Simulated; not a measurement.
# Bands by layer and vacuum level of monolayer VClO, part 3 of 4

Aim: the bands that angle-resolved photoemission would see on monolayer VClO, and the vacuum level.

DFT, PBEsol+U, plane-wave PAW, default files, scalar-relativistic.

So far, gap on the k-mesh (eV): step 3 (relaxing the atoms) 1.50.

## (4) Bands by layer (continued)

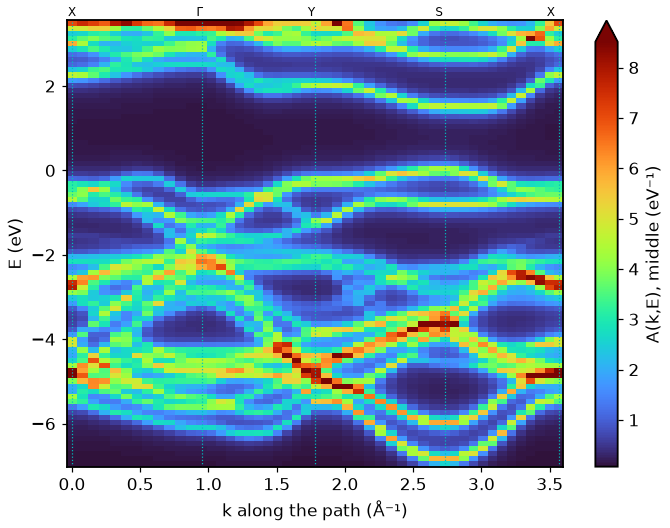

A(k,E), middle over k along the path and E. Zero: valence-band maximum.

Peaks of A(k,E) at the labelled points: for each region the eleven nearest the zero at most, each over 6 % of that point's highest, and the highest may be left out; weight and spread sum the levels within three half widths or 0.3 eV, so near peaks share levels. Peaks of the spectral function, the first 40 of 116 rows:

| point | weight on | E (eV) | A (1/eV) | weight near the peak | rms spread of levels (eV) |
| --- | --- | --- | --- | --- | --- |
| X | total | -3.08 | 8.887 | 4 | 0.099 |
| X | total | -2.8 | 11.75 | 8 | 0.175 |
| X | total | -2.64 | 9.844 | 6 | 0.115 |
| X | total | -2.12 | 7.247 | 2 | 0 |
| X | total | -1.56 | 6.895 | 2 | 0 |
| X | total | -0.64 | 7.331 | 4 | 0.137 |
| X | total | -0.38 | 7.282 | 4 | 0.137 |
| X | total | 2.28 | 6.65 | 2 | 0 |
| X | total | 3 | 7.194 | 2 | 0 |
| X | total | 3.46 | 9.932 | 4 | 0.064 |
| X | top | -3.08 | 3.268 | 1.663 | 0.099 |
| X | top | -2.9 | 3.484 | 1.893 | 0.139 |
| X | top | -2.12 | 2.003 | 0.564 | 0 |
| X | top | -1.56 | 3.165 | 0.959 | 0 |
| X | top | -0.64 | 0.966 | 0.704 | 0.128 |
| X | top | -0.38 | 1.645 | 0.704 | 0.128 |
| X | top | 2.28 | 0.926 | 0.281 | 0 |
| X | top | 3 | 0.605 | 0.155 | 0 |
| X | top | 3.46 | 1.373 | 0.565 | 0.064 |
| X | middle | -4.08 | 6.55 | 1.941 | 0 |
| X | middle | -2.76 | 7.946 | 3.826 | 0.093 |
| X | middle | -2.64 | 7.667 | 3.826 | 0.093 |
| X | middle | -2.12 | 3.214 | 0.864 | 0 |
| X | middle | -0.64 | 5.334 | 2.566 | 0.134 |
| X | middle | -0.38 | 3.961 | 2.566 | 0.134 |
| X | middle | 2.28 | 4.709 | 1.411 | 0 |
| X | middle | 3 | 5.915 | 1.671 | 0 |
| Γ | total | -2.86 | 9.348 | 4 | 0.114 |
| Γ | total | -2.54 | 6.266 | 4 | 0.229 |
| Γ | total | -2.04 | 21.06 | 10 | 0.106 |
| Γ | total | -1.54 | 9.608 | 3 | 0.044 |
| Γ | total | -1.18 | 4.41 | 1 | 0 |
| Γ | total | -0.58 | 3.57 | 1 | 0 |
| Γ | total | 2.52 | 3.879 | 1 | 0 |
| Γ | total | 2.94 | 5.906 | 2 | 0.053 |
| Γ | total | 3.5 | 11.72 | 6 | 0.116 |
| Γ | top | -4.28 | 0.531 | 0.159 | 0.079 |
| Γ | top | -2.86 | 2.778 | 1.11 | 0.102 |
| Γ | top | -2.54 | 2.089 | 1.034 | 0.214 |
| Γ | top | -2.04 | 7.489 | 3.211 | 0.093 |

The DOS has structure finer than the step of the table below, so its rows give means over 1 eV, whole bins alone (the curve runs from -20.6 to 3.22 eV). Peaks (eV: height): total -17.6: 6.01, -14.5: 7.67, -4.4: 7.77, -2.3: 11.3; Cl 3p -4.4: 2.39, -2.8: 5.25, -2.3: 7.03; O 2p -5.6: 2.93, -4.4: 3.56, -2.4: 3.22, -0.3: 0.870; V 3d -4.4: 1.51, -2.3: 1.25, -0.8: 3.34, 1.9: 2.31; V 4s -18.5: 0.323, -14.6: 0.420, -5.6: 0.151, -4.4: 0.144.

* holds the states left over by the projection beside any projected weight of its own. The DOS by E, zero at the valence-band maximum; means over each step; 7 of 8 lines; values in states/eV/cell:

| E (eV) | total | Cl 3p | O 2p | V 3d | V 4s | V 4p* | Cl 3s |
| --- | --- | --- | --- | --- | --- | --- | --- |
| -20 | 0 | 0 | 0 | 0 | 0 | 0 | 0 |
| -19 | 0.379 | 5.8e-4 | 0.00145 | 0.00665 | 0.0887 | 0.00355 | 4.1e-4 |
| -18 | 3.12 | 0.00310 | 0.0131 | 0.170 | 0.205 | 0.0361 | 0.00219 |
| -17 | 0.506 | 2.4e-4 | 0.00108 | 0.0452 | 0.00227 | 0.00339 | 1.3e-4 |
| -16 | 0 | 0 | 0 | 0 | 0 | 0 | 0 |
| -15 | 1.52 | 0.00574 | 0.00271 | 0.0235 | 0.0942 | 0.00383 | 1.37 |
| -14 | 2.48 | 0.0124 | 0.00342 | 0.0677 | 0.0610 | 0.00604 | 2.32 |
| -13 | 0 | 0 | 0 | 0 | 0 | 0 | 0 |
| -12 | 0 | 0 | 0 | 0 | 0 | 0 | 0 |
| -11 | 0 | 0 | 0 | 0 | 0 | 0 | 0 |
| -10 | 0 | 0 | 0 | 0 | 0 | 0 | 0 |
| -9 | 0 | 0 | 0 | 0 | 0 | 0 | 0 |
| -8 | 0 | 0 | 0 | 0 | 0 | 0 | 0 |
| -7 | 0.210 | 0.00771 | 0.129 | 0.0571 | 0.0133 | 0.00195 | 2.5e-4 |
| -6 | 2.08 | 0.102 | 1.39 | 0.457 | 0.0920 | 0.0283 | 0.0102 |
| -5 | 3.77 | 0.554 | 2.26 | 0.776 | 0.0869 | 0.0567 | 0.0171 |
| -4 | 5.48 | 1.93 | 2.33 | 1.02 | 0.0945 | 0.0664 | 0.0247 |
| -3 | 6.26 | 3.61 | 1.67 | 0.783 | 0.0676 | 0.0677 | 0.0370 |
| -2 | 6.27 | 3.99 | 1.54 | 0.657 | 0.0143 | 0.0569 | 0.0103 |
| -1 | 2.36 | 0.396 | 0.321 | 1.61 | 0.0119 | 0.0161 | 0.00251 |
| 0 | 1.57 | 0.254 | 0.326 | 0.956 | 0.0137 | 0.0140 | 0.00131 |
| 1 | 0.113 | 0.00151 | 0.00330 | 0.106 | 1.4e-4 | 0.00163 | 8.0e-5 |
| 2 | 1.76 | 0.0768 | 0.0823 | 1.54 | 0.0105 | 0.0255 | 5.4e-4 |

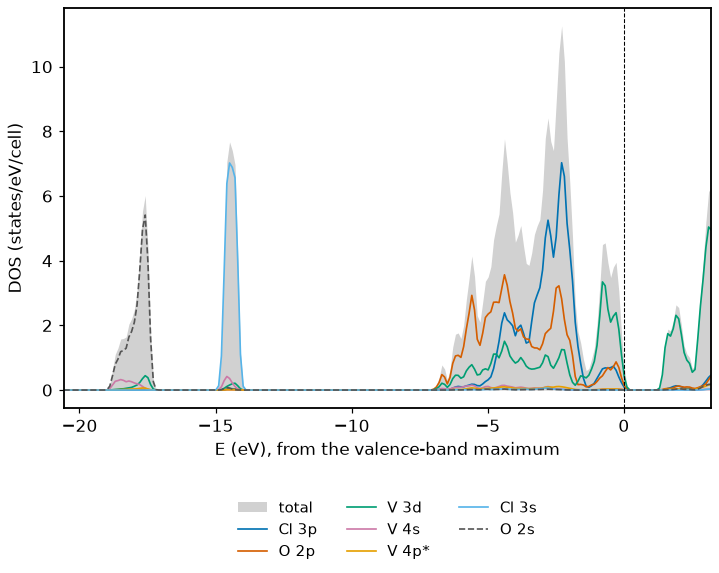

DOS, plotted against E.

Sums over each group's atoms; a table of it gives point samples, which can step over narrow peaks. Table of DOS of the group by E, zero at the valence-band maximum; 7 of 12 lines; values in states/eV:

| E (eV) | layer 1: Cl 3p | other layers: Cl 3p | layer 3: O 2p | inner group: O 2p | layer 2: V 3d | inner group: V 3d | layer 2: V 4s |
| --- | --- | --- | --- | --- | --- | --- | --- |
| -20.0 | 0 | 0 | 0 | 0 | 0 | 0 | 0 |
| -17.5 | 0.00141 | 0.00141 | 0.00560 | 0.00560 | 0.179 | 0.179 | 0.0164 |
| -15.0 | 7.7e-5 | 7.7e-5 | 9.3e-5 | 9.3e-5 | 2.5e-4 | 2.5e-4 | 0.00251 |
| -12.5 | 0 | 0 | 0 | 0 | 0 | 0 | 0 |
| -10.0 | 0 | 0 | 0 | 0 | 0 | 0 | 0 |
| -7.5 | 0 | 0 | 0 | 0 | 0 | 0 | 0 |
| -5.0 | 0.159 | 0.159 | 1.13 | 1.13 | 0.347 | 0.347 | 0.0462 |
| -2.5 | 2.40 | 2.40 | 1.42 | 1.42 | 0.408 | 0.408 | 0.0211 |
| 0.0 | 0.0690 | 0.0690 | 0.117 | 0.117 | 0.328 | 0.328 | 0.00653 |
| 2.5 | 0.0200 | 0.0200 | 0.0365 | 0.0365 | 0.379 | 0.379 | 0.00101 |

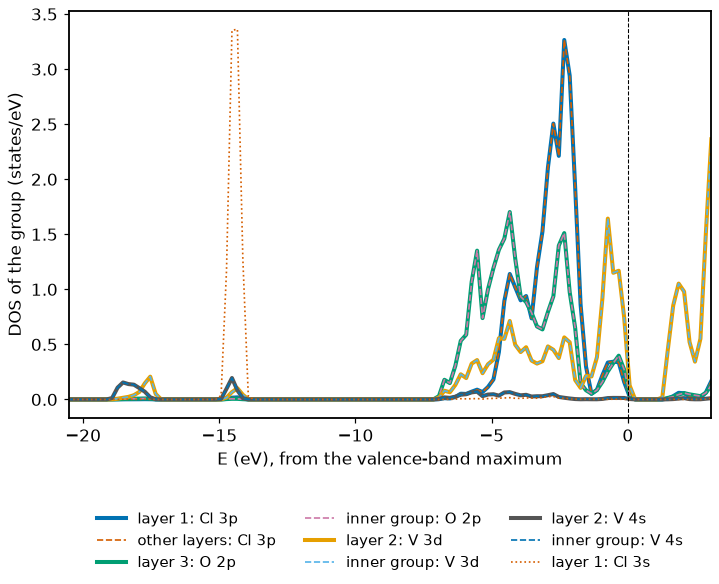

DOS of the group, plotted against E.

Simulated valence spectra by photon energy, shown to 13 eV, since a deeper line would dwarf them at some energies; the 100 % can be that line's tail at the edge; this run's widths, added to any smearing of the DOS itself: Gaussian 0.15 eV, Lorentzian 0.05 eV. Intensity against binding energy, zero at the valence-band maximum; values in % of the maximum within 13 eV:

| binding energy (eV) | 21.2 eV | 150 eV | 250 eV | 1486.7 eV | 9251.7 eV |
| --- | --- | --- | --- | --- | --- |
| 0 | 5.64 | 14.5 | 12.0 | 5.40 | 4.72 |
| 2 | 65.4 | 62.1 | 63.7 | 66.3 | 59.8 |
| 4 | 40.9 | 50.6 | 45.0 | 35.6 | 45.2 |
| 6 | 11.4 | 18.4 | 14.0 | 7.27 | 19.8 |
| 8 | 0.112 | 0.166 | 0.145 | 0.148 | 0.507 |
| 10 | 0.0447 | 0.0820 | 0.0806 | 0.156 | 0.806 |
| 12 | - | 0.0971 | 0.113 | 0.386 | 2.45 |

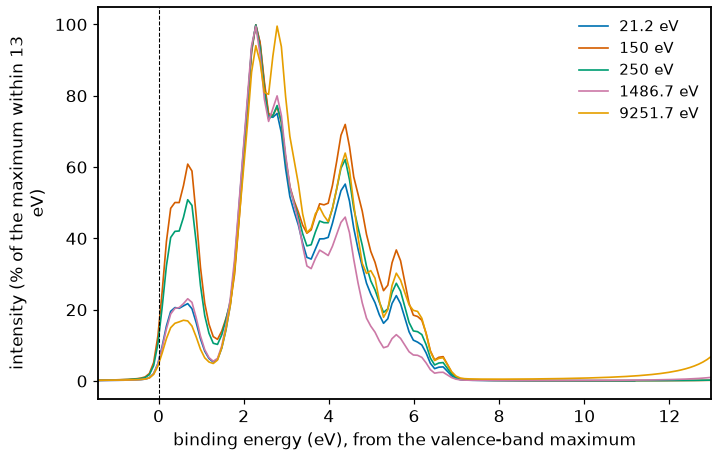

Intensity, plotted against binding energy.

Maxima picked by a test of local sharpness, so broad peaks and shoulders can be missing; peaks within 0.45 eV of a curve's cut are left out. Valence peaks, by row, the first 40 of 45 rows:

| photon energy (eV) | binding energy (eV) | height (% of the maximum within 13 eV) | main shell | its share (%) |
| --- | --- | --- | --- | --- |
| 21.2 | 6.66 | 4.137 | O 2p | 76.36 |
| 21.2 | 5.56 | 24.01 | O 2p | 81.07 |
| 21.2 | 4.36 | 55.54 | Cl 3p | 47.22 |
| 21.2 | 3.81 | 40.23 | Cl 3p | 57.41 |
| 21.2 | 2.76 | 75.41 | Cl 3p | 77.05 |
| 21.2 | 2.31 | 100 | Cl 3p | 75.34 |
| 21.2 | 0.6599 | 21.71 | V 3d | 42.05 |
| 150 | 17.61 | 82.03 | O 2s | 91.84 |
| 150 | 14.46 | 63.73 | Cl 3s | 93.25 |
| 150 | 6.66 | 7.131 | O 2p | 51.17 |
| 150 | 5.56 | 36.75 | O 2p | 61.18 |
| 150 | 4.36 | 72.38 | O 2p | 39.73 |
| 150 | 3.81 | 50.07 | Cl 3p | 34.4 |
| 150 | 2.81 | 76.87 | Cl 3p | 55.94 |
| 150 | 2.31 | 100 | Cl 3p | 56.18 |
| 150 | 0.7099 | 61.78 | V 3d | 82.42 |
| 150 | 0.3599 | 50.31 | V 3d | 75.2 |
| 250 | 17.61 | 98.17 | O 2s | 94.38 |
| 250 | 14.46 | 84.95 | Cl 3s | 95.06 |
| 250 | 6.66 | 5.399 | V 3d | 46.28 |
| 250 | 5.56 | 27.4 | O 2p | 54.39 |
| 250 | 4.36 | 62.48 | Cl 3p | 37.63 |
| 250 | 3.81 | 45.18 | Cl 3p | 45.83 |
| 250 | 2.81 | 77.28 | Cl 3p | 66.88 |
| 250 | 2.26 | 100 | Cl 3p | 68.66 |
| 250 | 0.7099 | 51.62 | V 3d | 79.6 |
| 250 | 0.3599 | 42.1 | V 3d | 72.53 |
| 1487 | 17.61 | 222.9 | O 2s | 98.64 |
| 1487 | 14.46 | 412.5 | Cl 3s | 98.24 |
| 1487 | 5.56 | 13.01 | O 2p | 31.17 |
| 1487 | 4.36 | 46.25 | Cl 3p | 65.94 |
| 1487 | 3.81 | 36.91 | Cl 3p | 72.75 |
| 1487 | 2.76 | 80.04 | Cl 3p | 84.4 |
| 1487 | 2.26 | 100 | Cl 3p | 89.06 |
| 1487 | 0.7099 | 23.24 | V 3d | 52.63 |
| 9252 | 17.61 | 730.5 | O 2s | 98.32 |
| 9252 | 14.46 | 2904 | Cl 3s | 98.47 |
| 9252 | 6.66 | 6.792 | V 4s | 73.86 |
| 9252 | 5.61 | 30.26 | V 4s | 54.86 |
| 9252 | 5.01 | 31.06 | V 4s | 40.09 |

The planar mean, electrostatic potential oscillates, so the rows of the table below give means over windows of 1 Å about each position, cut where the curve ends. Its maxima inside the range that stand out by 2 % of the span (Å: eV): 8.2: 0.174, 10.2: -7.54, 12.0: 0.174. Its minima: 7.5: -3.57, 9.6: -8.77, 10.6: -8.77, 12.7: -3.57.

From the valence-band maximum. Table of planar mean, electrostatic potential by z; means over each step:

| z (Å) | planar mean, electrostatic potential (eV) |
| --- | --- |
| 0 | 6.59 |
| 1 | 6.59 |
| 2 | 6.59 |
| 3 | 6.59 |
| 4 | 6.59 |
| 5 | 6.58 |
| 6 | 6.22 |
| 7 | 0.501 |
| 8 | -1.58 |
| 9 | -5.05 |
| 10 | -8.11 |
| 11 | -6.24 |
| 12 | -1.36 |
| 13 | -1.02 |
| 14 | 5.88 |
| 15 | 6.57 |
| 16 | 6.59 |
| 17 | 6.59 |
| 18 | 6.59 |
| 19 | 6.59 |
| 20 | 6.59 |

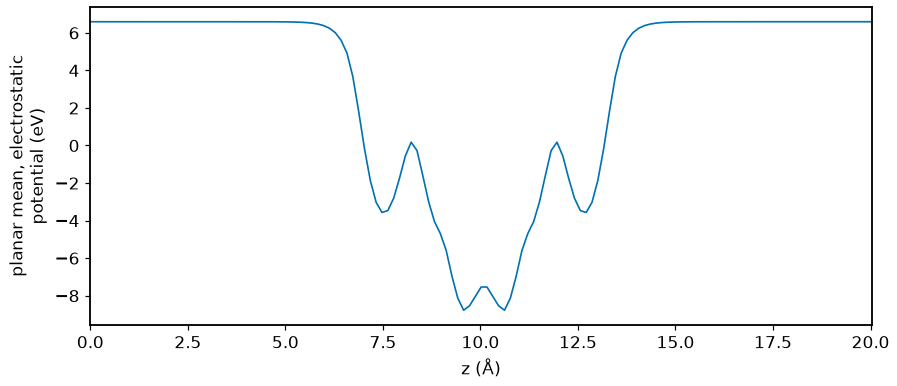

Planar mean, electrostatic potential, plotted against z.

The intensity has structure finer than the step of the table below, so its rows give means over 2 eV, whole bins alone (the curve runs from -20.6 to 1.42 eV). Peaks (eV: height): Cl K-beta -2.4: 100.0; Cl K-beta, E along x -4.0: 79.1; Cl K-beta, E along y -2.2: 144; Cl K-beta, E along z -2.7: 116; Cl L2,3 -14.4: 98.4.

Shapes are the site's partial DOS without matrix elements, which overweights lines from ligand s bands. The intensity by emission energy less the core level's binding energy, zero at the valence-band maximum; means over each step; 7 of 10 lines; values in % of the unpolarised maximum:

| emission energy less the core level's binding energy (eV) | Cl K-beta | Cl K-beta, E along x | Cl K-beta, E along y | Cl K-beta, E along z | Cl L2,3 | V L-alpha | O K |
| --- | --- | --- | --- | --- | --- | --- | --- |
| -18 | 0.167 | 0.135 | 0.147 | 0.217 | 0.103 | 4.58 | 0.298 |
| -16 | 0.202 | 0.203 | 0.169 | 0.233 | 0.938 | 0.430 | 0.0731 |
| -14 | 0.409 | 0.413 | 0.249 | 0.564 | 31.5 | 1.98 | 0.189 |
| -12 | 0.363 | 0.382 | 0.328 | 0.380 | 0.194 | 0.191 | 0.147 |
| -10 | 0.604 | 0.653 | 0.532 | 0.626 | 0.0502 | 0.280 | 0.285 |
| -8 | 1.33 | 1.49 | 1.08 | 1.41 | 0.0251 | 0.915 | 1.12 |
| -6 | 6.98 | 8.21 | 4.14 | 8.60 | 0.163 | 18.6 | 42.5 |
| -4 | 46.3 | 64.4 | 25.3 | 49.2 | 0.456 | 40.3 | 73.1 |
| -2 | 67.2 | 44.2 | 92.7 | 64.7 | 0.298 | 34.8 | 44.2 |
| 0 | 10.0 | 9.83 | 14.9 | 5.31 | 0.0304 | 44.9 | 9.98 |

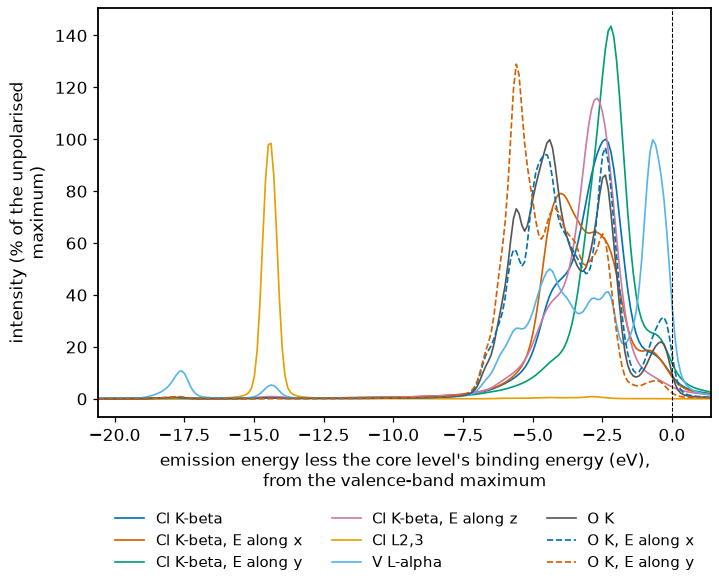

Intensity against emission energy less the core level's binding energy.

Window up to 3.2 eV. Shell moments, by row:

| element | shell | occupied states an atom | centre of occupied part (eV) | rms width of occupied part (eV) | centre up to the window's top (eV) | rms width up to the window's top (eV) |
| --- | --- | --- | --- | --- | --- | --- |
| Cl | 3s | 1.898 | -14.14 | 1.775 | -14.09 | 1.984 |
| Cl | 3p | 5.434 | -2.844 | 1.175 | -2.731 | 1.403 |
| V | 4s | 0.4228 | -11.07 | 6.551 | -10.76 | 6.788 |
| V | 4p* | 0.1805 | -5.486 | 5.107 | -3.765 | 5.641 |
| V | 3d | 3.313 | -3.259 | 3.554 | -1.09 | 3.992 |
| O | 2s | 1.75 | -17.56 | 2.016 | -17.02 | 3.82 |
| O | 2p | 4.994 | -3.875 | 1.631 | -3.733 | 1.873 |

Shapes are the site's partial DOS without matrix elements, which overweights lines from ligand s bands. Emission peaks, by row:

| line | energy (eV) | height (%) |
| --- | --- | --- |
| Cl K-beta | -2.41 | 100 |
| Cl K-beta, E along x | -3.96 | 79.14 |
| Cl K-beta, E along x | -2.76 | 64.33 |
| Cl K-beta, E along x | -0.8599 | 18.71 |
| Cl K-beta, E along y | -2.21 | 143.8 |
| Cl K-beta, E along z | -2.71 | 115.9 |
| Cl L2,3 | -14.41 | 100 |
| V L-alpha | -17.61 | 10.87 |
| V L-alpha | -14.36 | 5.34 |
| V L-alpha | -5.56 | 27.29 |
| V L-alpha | -4.36 | 50.07 |
| V L-alpha | -2.81 | 38.88 |
| V L-alpha | -2.31 | 41.42 |
| V L-alpha | -0.6599 | 100 |
| O K | -5.56 | 73.41 |
| O K | -4.41 | 100 |
| O K | -2.41 | 86.76 |
| O K | -0.4099 | 21.95 |
| O K, E along x | -5.66 | 57.78 |
| O K, E along x | -4.51 | 94.31 |
| O K, E along x | -2.41 | 97.17 |
| O K, E along x | -0.3099 | 31.52 |
| O K, E along y | -5.56 | 129.6 |
| O K, E along y | -4.21 | 73.48 |
| O K, E along y | -2.46 | 63.61 |
| O K, E along y | -0.5599 | 7.062 |
| O K, E along z | -4.41 | 137.3 |
| O K, E along z | -2.36 | 100.8 |
| O K, E along z | -0.4099 | 28.88 |

The spectra weight each projected shell by its atomic cross section (Dirac–Hartree–Slater) and angular factor, for linear light with the analyser at 0° from the polarisation. Broadening, on top of any smearing of the DOS itself: a Gaussian of 0.15 eV and a Lorentzian of 0.05 eV plus 0 times the binding energy (full widths), Fermi edge at 300 K. Each atom is damped by exp[−depth/(λ cos θ)], θ = 0° from the normal, λ from the universal curve. Curves are cut 10 eV under the photon energy, above any shell that the free atom's threshold puts out of reach, or at the lower edge of the window: 11.2 eV at 21.2 eV, 20.6 eV at 150 eV, 20.6 eV at 250 eV, 20.6 eV at 1486.7 eV and 20.6 eV at 9251.7 eV. A star in tables and legends marks shells that hold the states left over by the projection (0.6 % of the filled ones), a stand-in for orbitals that the files don't project on. Dipole terms alone, which is rough above 3 keV; no background, satellites or final-state effects.

How the area divides among the shells (%):

| shell | 21.2 eV | 150 eV | 250 eV | 1486.7 eV | 9251.7 eV |
| --- | --- | --- | --- | --- | --- |
| Cl 3s | 0.0 | 9.0 | 12.4 | 39.2 | 68.2 |
| Cl 3p | 57.4 | 24.8 | 30.2 | 24.8 | 5.3 |
| V 4s | 0.1 | 0.3 | 0.5 | 1.8 | 4.2 |
| V 3d | 9.0 | 29.0 | 23.7 | 4.5 | 0.3 |
| O 2s | 0.0 | 14.4 | 18.0 | 27.0 | 21.7 |
| O 2p | 33.6 | 22.5 | 15.1 | 2.6 | 0.2 |

Regions along c: top from 11.4 to 16.7 Å, middle from 8.8 to 11.4 Å.

States with weight above 0.08 nearest the zero at X of the zone, within the window kept, -6.8 to 3.5 eV (levels that the program groups as degenerate share a row):

| E (eV) | weight, total | weight, top | weight, middle | spin |
| --- | --- | --- | --- | --- |
| -3.10 | 2.00 | 0.81 | 0.36 | up |
| -2.90 | 2.00 | 0.85 | 0.30 | down |
| -2.78 | 2.00 | 0.11 | 1.78 | up |
| -2.62 | 2.00 | 0.12 | 1.75 | down |
| -2.12 | 2.00 | 0.56 | 0.86 | up |
| -1.56 | 2.00 | 0.96 | 0.08 | down |
| -0.65 | 2.00 | 0.23 | 1.53 | up |
| -0.37 | 2.00 | 0.48 | 1.04 | up |
| 2.27 | 2.00 | 0.28 | 1.41 | up |
| 3.00 | 2.00 | 0.15 | 1.67 | up |

States with weight above 0.08 nearest the zero at Y of the zone, within the window kept, -6.8 to 3.5 eV (levels that the program groups as degenerate share a row):

| E (eV) | weight, total | weight, top | weight, middle | spin |
| --- | --- | --- | --- | --- |
| -3.31 | 2.00 | 0.91 | 0.17 | up |
| -3.17 | 2.00 | 0.93 | 0.14 | down |
| -2.25 | 2.00 | 0.73 | 0.53 | up |
| -2.19 | 2.00 | 0.82 | 0.34 | up |
| -2.04 | 2.00 | 0.63 | 0.74 | down |
| -1.89 | 2.00 | 0.88 | 0.24 | down |
| -1.23 | 2.00 | 0.24 | 1.49 | up |
| -0.26 | 2.00 | 0.14 | 1.71 | up |
| 2.04 | 2.00 | 0.26 | 1.45 | up |
| 3.04 | 2.00 | 0.28 | 1.42 | down |

States with weight above 0.08 nearest the zero at S of the zone, within the window kept, -6.8 to 3.5 eV (levels that the program groups as degenerate share a row):

| E (eV) | weight, total | weight, top | weight, middle | spin |
| --- | --- | --- | --- | --- |
| -3.35 | 2.00 | 0.21 | 1.57 | down |
| -2.93 | 2.00 | 0.74 | 0.51 | up |
| -2.73 | 2.00 | 0.74 | 0.50 | down |
| -2.38 | 2.00 | 0.79 | 0.42 | up |
| -2.30 | 2.00 | 0.82 | 0.35 | down |
| -0.81 | 2.00 | 0.22 | 1.53 | up |
| 0.00 | 2.00 | 0.17 | 1.66 | up |
| 1.51 | 2.00 | 0.27 | 1.43 | up |
| 2.71 | 2.00 | 0.31 | 1.36 | down |
| 3.47 | 2.00 | 0.28 | 1.41 | up |

The largest force component on a free atom is 0.052 eV/Å, a little over the usual target of 0.03 eV/Å.

Run time: 45 s on 4 threads of Intel Xeon Platinum 8488C (Sapphire Rapids), shared host (SCF, states at listed k-points, fields at the nuclei and DOS, PBEsol+U, spin-polarised, VClO, 6 atoms, k-mesh 8×8×1, cutoff 420 eV).

(Continued in part 4 of 4.)

[Hosts, paths, dates, database ids (printed as entryN), source tags and the programs' standing remarks are cut or masked in the printed files.]

[Maps of the electrostatic potential energy from the program leave out the sawtooth potential of an applied field or a dipole correction, so their vacuum need not be flat; work functions include it.]
